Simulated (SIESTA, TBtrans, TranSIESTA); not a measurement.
**H2 in line between two Pt chains (relaxed at zero bias, lead layers held): electron transport**

The experiment to be met: platinum break junctions in hydrogen at 4.2 K show a sharp histogram peak just below 1 G0, assigned to one H2 molecule in the contact (Measurement of the conductance of a hydrogen molecule (2002), arXiv cond-mat/0208407). Aim: the current through H2 in line between two Pt chains (relaxed at zero bias, lead layers held) as the bias grows, with the potential solved under bias. The current runs along the third cell vector; the first and last atoms are layers of the leads.

Program: SIESTA 5.4.2, TranSIESTA 5.4.2 and TBtrans 5.4.2. Level of theory: PBE, numerical atomic orbitals (DZP), PseudoDojo norm-conserving files converted to PSML; Green functions with half-infinite leads, in the first sound run; inputs show where later runs differ. Results are calculated unless marked as measured.

### Step 1. The structure

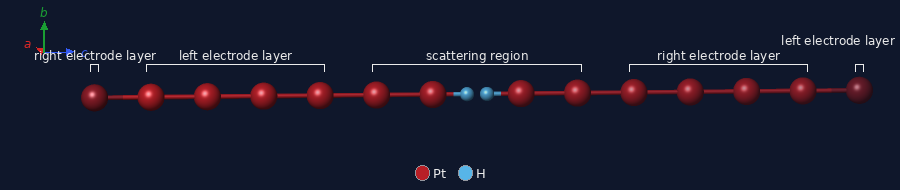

The cell as given, from the side, with the c axis across the page (platinum red, hydrogen blue). Some periodic images of atoms are drawn too.

The cell holds 14 atoms: 12 Pt and 2 H. Cell: a = 9.000 Å, b = 9.000 Å, c = 30.156 Å, α = 90.0°, β = 90.0°, γ = 90.0°. Regions: left electrode layer, 4 atoms (4 Pt); scattering region, 6 atoms (4 Pt and 2 H); right electrode layer, 4 atoms (4 Pt). Vacuum lies along a and b. The structure's axis is c.

Structure file:

```cif
data_structure
_symmetry_space_group_name_H-M 'P 1'
_symmetry_Int_Tables_number 1
_cell_length_a 9.0000
_cell_length_b 9.0000
_cell_length_c 30.1556
_cell_angle_alpha 90.000
_cell_angle_beta 90.000
_cell_angle_gamma 90.000
_cell_volume 2442.60
loop_
_atom_site_label
_atom_site_type_symbol
_atom_site_fract_x
_atom_site_fract_y
_atom_site_fract_z
_atom_site_occupancy
Pt1 Pt 0.50000 0.50000 0.03979 1
Pt2 Pt 0.50000 0.50000 0.11938 1
Pt3 Pt 0.50000 0.50000 0.19897 1
Pt4 Pt 0.50000 0.50000 0.27856 1
Pt5 Pt 0.50000 0.50000 0.35814 1
Pt6 Pt 0.50000 0.50000 0.43773 1
H7 H 0.50000 0.50000 0.48591 1
H8 H 0.50000 0.50000 0.51409 1
Pt9 Pt 0.50000 0.50000 0.56227 1
Pt10 Pt 0.50000 0.50000 0.64186 1
Pt11 Pt 0.50000 0.50000 0.72144 1
Pt12 Pt 0.50000 0.50000 0.80103 1
Pt13 Pt 0.50000 0.50000 0.88062 1
Pt14 Pt 0.50000 0.50000 0.96021 1
```

### Step 2. Relaxation with the leads held

Contact distances set the coupling to the leads, so they are relaxed before any transport step; the lead layers are held so that they stay copies of the electrode cell.

RELAX.fdf

```
SystemLabel RELAX
NumberOfAtoms 14
NumberOfSpecies 2
%block ChemicalSpeciesLabel
  1 78 Pt
  2 1 H
%endblock ChemicalSpeciesLabel
LatticeConstant 1.0 Ang
%block LatticeVectors
  9.000000 0.000000 0.000000
  0.000000 9.000000 0.000000
  0.000000 0.000000 30.155600
%endblock LatticeVectors
AtomicCoordinatesFormat Ang
%block AtomicCoordinatesAndAtomicSpecies
  4.500000 4.500000 1.200000 1
  4.500000 4.500000 3.600000 1
  4.500000 4.500000 6.000000 1
  4.500000 4.500000 8.400000 1
  4.500000 4.500000 10.800000 1
  4.500000 4.500000 13.200000 1
  4.500000 4.500000 14.652800 2
  4.500000 4.500000 15.502800 2
  4.500000 4.500000 16.955600 1
  4.500000 4.500000 19.355600 1
  4.500000 4.500000 21.755600 1
  4.500000 4.500000 24.155600 1
  4.500000 4.500000 26.555600 1
  4.500000 4.500000 28.955600 1
%endblock AtomicCoordinatesAndAtomicSpecies
XC.Functional GGA
XC.Authors PBE
PAO.BasisSize DZP
PAO.EnergyShift 0.01 Ry
PAO.SplitNorm 0.15
Mesh.Cutoff 300 Ry
ElectronicTemperature 800 K
Spin non-polarized
MaxSCFIterations 100
SCF.MustConverge false
SCF.DM.Tolerance 0.0002
SCF.H.Tolerance 0.002 eV
SCF.Mixer.Method Pulay
SCF.Mixer.Weight 0.1
SCF.Mixer.History 10
WriteMullikenPop 1
%block kgrid.MonkhorstPack
  1 0 0 0.0
  0 1 0 0.0
  0 0 3 0.0
%endblock kgrid.MonkhorstPack
MD.TypeOfRun Broyden
MD.Steps 40
MD.MaxForceTol 0.05 eV/Ang
MD.MaxDispl 0.15 Ang
Geometry.Must.Converge false
WriteForces true
WriteMDXmol true
%block Geometry.Constraints
  atom [1 -- 4]
  atom [11 -- 14]
%endblock Geometry.Constraints
```

On the command line:

```
$ OMP_NUM_THREADS=1 mpirun -n 4 siesta RELAX.fdf > relax.out
```

The log of the run:

```text
[set-up: chosen lines alone; mixer, timer, moment and ruler lines and repeats of a warning are left out throughout]
                           *  WELCOME TO SIESTA  *
reinit: Reading from file RELAX.fdf
reinit: System Label: RELAX
Semicore shell(s) with  8 electrons included in the valence for Pt
%block PAO.Basis                 # Define Basis set
# WARNING: This information might be incomplete!
Pt                    5                    # Species label, number of l-shells
 n=5   0   1                         # n, l, Nzeta
   2.496
   1.000
 n=6   0   2                         # n, l, Nzeta
   6.393      4.658
   1.000      1.000
 n=5   1   1                         # n, l, Nzeta
   2.949
   1.000
 n=6   1   1                         # n, l, Nzeta
   6.393
   1.000
 n=5   2   2                         # n, l, Nzeta
   4.859      3.270
   1.000      1.000
H                     1                    # Species label, number of l-shells
 n=1   0   2 P   1                   # n, l, Nzeta, Polarization, NzetaPol
   5.233      3.529
   1.000      1.000
%endblock PAO.Basis
siesta: System type = chain
initatomlists: Number of atoms, orbitals, and projectors:     14   238   394
redata: Spin configuration                          = none
redata: Mesh Cutoff                                 =   300.0000 Ry
redata: Max. number of SCF Iter                     =      100
Total number of electrons:   218.000000
siesta: k-grid: Number of k-points = 2
  [ 1 -- 4 ]
  [ 11 -- 14 ]
                        Begin Broyden opt. move =      0
Attempting to read DM from file... Failed...
InitMesh: MESH = 96 x 96 x 320 = 2949120
InitMesh: Mesh cutoff (required, used) =   300.000   311.219 Ry
[...]
iscf     Eharris(eV)        E_KS(eV)     FreeEng(eV)     dDmax    Ef(eV) dHmax(eV)
   scf:    1   -42365.942859   -42539.388013   -42539.772339  2.007373 -1.645608 26.826685
   scf:    2   -41208.474170   -42166.130177   -42166.473068  2.358216 -2.063743100.104251
   scf:    3   -42399.202157   -42573.032495   -42573.334701  2.079579 -2.703229 22.756834
   scf:    4   -42587.845068   -42603.082273   -42603.429044  1.035856 -4.599706 10.920816
   scf:    5   -42608.449182   -42613.744147   -42614.128927  0.367135 -4.991426  3.948538
   scf:    6   -42614.764969   -42614.602950   -42614.977567  0.075972 -5.061496  1.546907
   scf:    7   -42611.474079   -42613.811536   -42614.247514  0.073194 -5.111342  3.646221
   scf:    8   -42614.592366   -42614.232325   -42614.668325  0.014490 -5.103988  2.720110
   scf:    9   -42614.256056   -42614.721793   -42615.172841  0.059463 -5.076652  1.068063
   scf:   10   -42614.513498   -42614.631530   -42615.094329  0.017206 -5.072242  1.501637
   scf:   11   -42614.171422   -42614.648633   -42615.143655  0.042420 -5.086625  1.204386
   scf:   12   -42614.789043   -42614.735901   -42615.229952  0.009953 -5.083281  0.531865
[... 71 or more further cycles, with the geometry moves between them ...]
   scf:   12   -42615.566469   -42615.566524   -42616.026542  0.000073 -5.048120  0.001768
SCF Convergence by DM+H criterion
max |DM_out - DM_in|         :     0.0000725682
max |H_out - H_in|      (eV) :     0.0017683879
SCF cycle converged after 12 iterations
[...]
siesta: E_KS(eV) =           -42615.5665
[...]
Max    0.142203    constrained
[...]
Begin Broyden opt. move =      5
[...]
InitMesh: MESH = 96 x 96 x 320 = 2949120
InitMesh: Mesh cutoff (required, used) =   300.000   311.219 Ry
[...]
iscf     Eharris(eV)        E_KS(eV)     FreeEng(eV)     dDmax    Ef(eV) dHmax(eV)
   scf:    1   -42615.478214   -42615.530159   -42615.986784  0.011762 -5.045369  0.668299
   scf:    2   -41990.259800   -42408.066018   -42408.575996  0.537409 -4.854716 58.172645
   scf:    3   -42618.411347   -42615.561064   -42616.016682  0.535741 -5.048295  0.334537
   scf:    4   -42615.565909   -42615.568287   -42616.026838  0.008082 -5.046904  0.070497
   scf:    5   -42615.566651   -42615.568242   -42616.026299  0.003017 -5.046899  0.116855
   scf:    6   -42615.568817   -42615.569007   -42616.027073  0.001987 -5.046897  0.043791
   scf:    7   -42615.568392   -42615.568753   -42616.027129  0.000980 -5.046836  0.023313
   scf:    8   -42615.568580   -42615.568686   -42616.027158  0.000456 -5.046823  0.014641
   scf:    9   -42615.568621   -42615.568660   -42616.027177  0.000269 -5.046871  0.004114
   scf:   10   -42615.568529   -42615.568595   -42616.027178  0.000092 -5.046875  0.002567
   scf:   11   -42615.568514   -42615.568555   -42616.027179  0.000039 -5.046875  0.001912
SCF Convergence by DM+H criterion
max |DM_out - DM_in|         :     0.0000393797
max |H_out - H_in|      (eV) :     0.0019123442
SCF cycle converged after 11 iterations
[...]
siesta: E_KS(eV) =           -42615.5686
[...]
Max    0.030859    constrained
[...]
outcoor: Relaxed atomic coordinates (Ang):
[...]
siesta: Final energy (eV):
siesta:  Band Struct. =   -7376.927195
siesta:       Kinetic =   12260.137965
siesta:       Hartree =   31191.894746
siesta:         Edftu =       0.000000
siesta:       Eso     =       0.000000
siesta:    Ext. field =       0.000000
siesta:         Exch. =   -7304.753535
siesta:         Corr. =    -455.441920
siesta:     Bulk bias =       0.000000
siesta:   Exch.-corr. =   -7760.195456
siesta:  Ion-electron =  -76461.490033
siesta:       Ion-ion =   -1845.915777
siesta:       Ekinion =       0.000000
siesta: D3 dispersion =       0.000000
siesta:         Total =  -42615.568555
siesta:         Fermi =      -5.046875
siesta: Atomic forces (eV/Ang):
siesta:      1    0.000000    0.000000   -0.018542
siesta:      2   -0.000000   -0.000000    0.103051
siesta:      3    0.000000    0.000000    0.295631
siesta:      4    0.000000    0.000000   -2.129262
siesta:      5   -0.000000   -0.000000    0.004600
siesta:      6    0.000000    0.000000    0.004185
siesta:      7    0.000000    0.000000    0.030753
siesta:      8    0.000000   -0.000000   -0.030859
siesta:      9   -0.000000   -0.000000   -0.004588
siesta:     10    0.000000    0.000000   -0.003770
siesta:     11   -0.000000    0.000000    2.128923
siesta:     12   -0.000000   -0.000000   -0.295696
siesta:     13   -0.000000    0.000000   -0.103046
siesta:     14    0.000000   -0.000000    0.018622
siesta: ----------------------------------------
siesta:    Tot   -0.000000    0.000000    0.000003
[...]
WARNING: BASIS_ENTHALPY and BASIS_HARRIS_ENTHALPY files are deprecated. They will be removed in future releases.
[...]
Mulliken Atomic Populations:
Atom #   charge [q] valence [e]  Species
     1    -0.001592   18.001592  Pt
     2    -0.003530   18.003530  Pt
     3     0.010763   17.989237  Pt
     4    -0.003629   18.003629  Pt
     5    -0.000366   18.000366  Pt
     6     0.163269   17.836731  Pt
     7    -0.164900    1.164900  H
     8    -0.164900    1.164900  H
     9     0.163248   17.836752  Pt
    10    -0.000362   18.000362  Pt
    11    -0.003618   18.003618  Pt
    12     0.010759   17.989241  Pt
    13    -0.003543   18.003543  Pt
    14    -0.001599   18.001599  Pt
--------------------
 Total    -0.000000
[...]
Job completed
Job completed
```

Elapsed: 59 s, on 4 MPI ranks of Arm Neoverse V2, shared host; peak memory 1 GiB.

The steps of the relaxation:

| step | energy less that of the first step (eV) |
| --- | --- |
| 1 | 0.0000 |
| 2 | -0.4650 |
| 3 | -0.6267 |
| 4 | -0.8032 |
| 5 | -0.8104 |

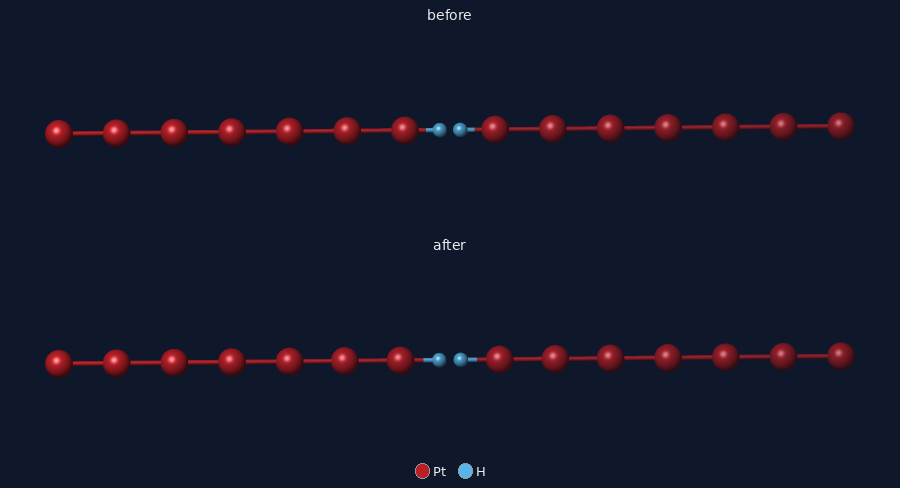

The structure before and after the relaxation, drawn at the same scale.

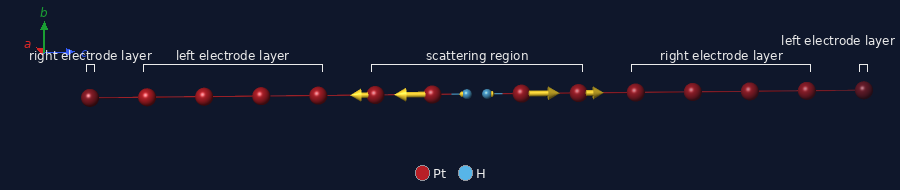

Displacements in the relaxation, exaggerated; the longest in the cell stands for 0.19 Å. Some periodic images of atoms are drawn too.

The atoms that moved most (Å):

| atom | dx | dy | dz | length |
| --- | --- | --- | --- | --- |
| Pt9 | 0.000 | 0.000 | 0.186 | 0.186 |
| Pt6 | 0.000 | 0.000 | -0.186 | 0.186 |
| Pt5 | 0.000 | 0.000 | -0.107 | 0.107 |
| Pt10 | 0.000 | 0.000 | 0.107 | 0.107 |
| H8 | 0.000 | 0.000 | 0.022 | 0.022 |
| H7 | 0.000 | 0.000 | -0.022 | 0.022 |

Final coordinates:

```cif
data_structure
_symmetry_space_group_name_H-M 'P 1'
_symmetry_Int_Tables_number 1
_cell_length_a 9.0000
_cell_length_b 9.0000
_cell_length_c 30.1556
_cell_angle_alpha 90.000
_cell_angle_beta 90.000
_cell_angle_gamma 90.000
_cell_volume 2442.60
loop_
_atom_site_label
_atom_site_type_symbol
_atom_site_fract_x
_atom_site_fract_y
_atom_site_fract_z
_atom_site_occupancy
Pt1 Pt 0.50000 0.50000 0.03979 1
Pt2 Pt 0.50000 0.50000 0.11938 1
Pt3 Pt 0.50000 0.50000 0.19897 1
Pt4 Pt 0.50000 0.50000 0.27856 1
Pt5 Pt 0.50000 0.50000 0.35460 1
Pt6 Pt 0.50000 0.50000 0.43157 1
H7 H 0.50000 0.50000 0.48519 1
H8 H 0.50000 0.50000 0.51481 1
Pt9 Pt 0.50000 0.50000 0.56843 1
Pt10 Pt 0.50000 0.50000 0.64540 1
Pt11 Pt 0.50000 0.50000 0.72144 1
Pt12 Pt 0.50000 0.50000 0.80103 1
Pt13 Pt 0.50000 0.50000 0.88062 1
Pt14 Pt 0.50000 0.50000 0.96021 1
```

This step gave:

| Item | Value |
| --- | --- |
| free energy | -42616.0272 eV |
| Fermi energy | -5.047 eV |
| orbitals | 238 |
| largest force component on a free atom | 0.03086 eV/Å |
| geometry steps | 6 |

The path lists 5 of the run's 6 geometries; the energy of the last one is missing from the table. From the first geometry to the last the energy changes by -0.812 eV.

### Step 3. Bulk run of the lead

This step: PBE, numerical atomic orbitals (DZP), PseudoDojo norm-conserving files converted to PSML; periodic bulk run (SIESTA 5.4.2).

System of this step: principal layer of the lead. The cell holds 4 atoms: 4 Pt. Cell: a = 9.000 Å, b = 9.000 Å, c = 9.600 Å, α = 90.0°, β = 90.0°, γ = 90.0°. Vacuum lies along a and b. The structure's axis is c.

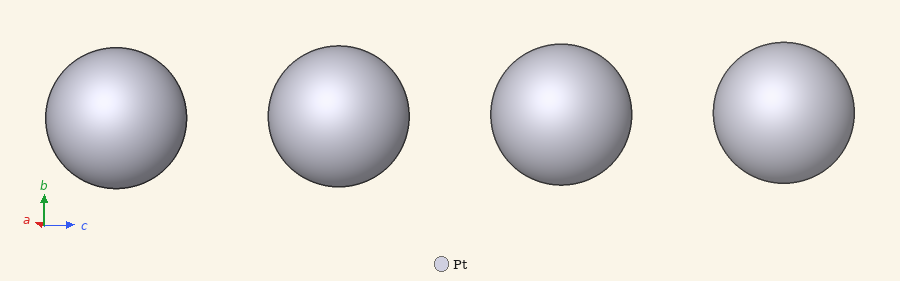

The cell of this step (platinum light grey).

First the electrode alone: a periodic run of one principal layer, saved for the self-energies. Its Fermi level is the reference for all that follows.

ELEC.fdf

```
SystemLabel ELEC
NumberOfAtoms 4
NumberOfSpecies 2
%block ChemicalSpeciesLabel
  1 78 Pt
  2 1 H
%endblock ChemicalSpeciesLabel
LatticeConstant 1.0 Ang
%block LatticeVectors
  9.000000 0.000000 0.000000
  0.000000 9.000000 0.000000
  0.000000 0.000000 9.600000
%endblock LatticeVectors
AtomicCoordinatesFormat Ang
%block AtomicCoordinatesAndAtomicSpecies
  4.500000 4.500000 1.200000 1
  4.500000 4.500000 3.600000 1
  4.500000 4.500000 6.000000 1
  4.500000 4.500000 8.400000 1
%endblock AtomicCoordinatesAndAtomicSpecies
XC.Functional GGA
XC.Authors PBE
PAO.BasisSize DZP
PAO.EnergyShift 0.01 Ry
PAO.SplitNorm 0.15
Mesh.Cutoff 300 Ry
ElectronicTemperature 300 K
Spin non-polarized
MaxSCFIterations 200
SCF.MustConverge true
SCF.DM.Tolerance 0.0001
SCF.H.Tolerance 0.001 eV
SCF.Mixer.Method Pulay
SCF.Mixer.Weight 0.1
SCF.Mixer.History 10
WriteMullikenPop 1
%block kgrid.MonkhorstPack
  1 0 0 0.0
  0 1 0 0.0
  0 0 32 0.0
%endblock kgrid.MonkhorstPack
Diag.ParallelOverK true
TS.HS.Save true
TS.DE.Save true
```

On the command line:

```
$ OMP_NUM_THREADS=1 mpirun -n 4 siesta ELEC.fdf > main.lead.out
```

The log of the run:

```text
[set-up: chosen lines alone; mixer, timer, moment and ruler lines and repeats of a warning are left out throughout]
                           *  WELCOME TO SIESTA  *
reinit: Reading from file ELEC.fdf
reinit: System Label: ELEC
Semicore shell(s) with  8 electrons included in the valence for Pt
%block PAO.Basis                 # Define Basis set
# WARNING: This information might be incomplete!
Pt                    5                    # Species label, number of l-shells
 n=5   0   1                         # n, l, Nzeta
   2.496
   1.000
 n=6   0   2                         # n, l, Nzeta
   6.393      4.658
   1.000      1.000
 n=5   1   1                         # n, l, Nzeta
   2.949
   1.000
 n=6   1   1                         # n, l, Nzeta
   6.393
   1.000
 n=5   2   2                         # n, l, Nzeta
   4.859      3.270
   1.000      1.000
H                     1                    # Species label, number of l-shells
 n=1   0   2 P   1                   # n, l, Nzeta, Polarization, NzetaPol
   5.233      3.529
   1.000      1.000
%endblock PAO.Basis
siesta: System type = chain
initatomlists: Number of atoms, orbitals, and projectors:      4    76   128
redata: Spin configuration                          = none
redata: Mesh Cutoff                                 =   300.0000 Ry
redata: Max. number of SCF Iter                     =      200
Total number of electrons:    72.000000
siesta: k-grid: Number of k-points = 17
Attempting to read DM from file... Failed...
InitMesh: MESH = 96 x 96 x 108 = 995328
InitMesh: Mesh cutoff (required, used) =   300.000   314.456 Ry
[...]
iscf     Eharris(eV)        E_KS(eV)     FreeEng(eV)     dDmax    Ef(eV) dHmax(eV)
   scf:    1   -14132.247967   -14176.090556   -14176.102929  1.696860 -1.582071 17.333676
   scf:    2   -14193.560451   -14185.300977   -14185.312888  0.422734 -2.484288 12.521782
   scf:    3   -14199.364283   -14195.280868   -14195.293602  0.929639 -5.031446  0.633739
   scf:    4   -14194.998696   -14195.196903   -14195.210641  0.116628 -5.409321  1.305897
   scf:    5   -14195.354836   -14195.307029   -14195.320010  0.074716 -5.147998  0.053929
   scf:    6   -14195.301653   -14195.304766   -14195.317679  0.009261 -5.177463  0.193471
   scf:    7   -14195.307313   -14195.307150   -14195.320187  0.016472 -5.125247  0.034407
   scf:    8   -14195.307246   -14195.307204   -14195.320242  0.001101 -5.128727  0.017205
   scf:    9   -14195.307236   -14195.307225   -14195.320260  0.001209 -5.132864  0.000249
mix: Pulay -- inversion failed, > SVD [rank/size] 4 / 8
   scf:   10   -14195.307225   -14195.307225   -14195.320260  0.000015 -5.132910  0.000027
SCF Convergence by DM+H criterion
max |DM_out - DM_in|         :     0.0000151713
max |H_out - H_in|      (eV) :     0.0000274019
SCF cycle converged after 10 iterations
[...]
siesta: E_KS(eV) =           -14195.3072
[...]
Max    0.000000    constrained
[...]
siesta: Final energy (eV):
siesta:  Band Struct. =   -2453.604425
siesta:       Kinetic =    4072.750026
siesta:       Hartree =   10333.466822
siesta:         Edftu =       0.000000
siesta:       Eso     =       0.000000
siesta:    Ext. field =       0.000000
siesta:         Exch. =   -2427.946401
siesta:         Corr. =    -151.180755
siesta:     Bulk bias =       0.000000
siesta:   Exch.-corr. =   -2579.127156
siesta:  Ion-electron =  -25349.972848
siesta:       Ion-ion =    -672.424069
siesta:       Ekinion =       0.000000
siesta: D3 dispersion =       0.000000
siesta:         Total =  -14195.307225
siesta:         Fermi =      -5.132910
[...]
WARNING: BASIS_ENTHALPY and BASIS_HARRIS_ENTHALPY files are deprecated. They will be removed in future releases.
[...]
Mulliken Atomic Populations:
Atom #   charge [q] valence [e]  Species
     1     0.000000   18.000000  Pt
     2     0.000000   18.000000  Pt
     3    -0.000000   18.000000  Pt
     4    -0.000000   18.000000  Pt
--------------------
 Total     0.000000
[...]
Job completed
Job completed
```

The job ended after 3.3 s (4 MPI ranks; peak memory 0.71 GiB).

Numbers from this step:

* free energy: -14195.3203 eV
* Fermi energy: -5.133 eV
* orbitals: 76
* largest coupling past the next principal layer: 0 eV

SIESTA lists orbital radii in bohr. The longest on the lead's atoms, 6.39 bohr, is 3.38 Å, so two such orbitals overlap up to 6.77 Å; the nearest atoms of layers two apart are 12.00 Å apart. The projectors of the pseudopotentials let the Hamiltonian reach a little farther than the overlap.

A principal layer may touch only the next one. The stored Hamiltonian has no element past the next layer.

(Part 1 of 4 ends here.)

[Logs are printed without paths, hosts, clocks, repeated set-up lines and the standing remarks that a program may print on its own settings, such as how far it seeks lower states.]

[Hosts, paths, dates, database ids (printed as entryN), source tags and the programs' standing remarks are cut or masked in the printed files.]

[The hand estimate by Mott's formula is printed only where it lies within 25 % of the full integral.]
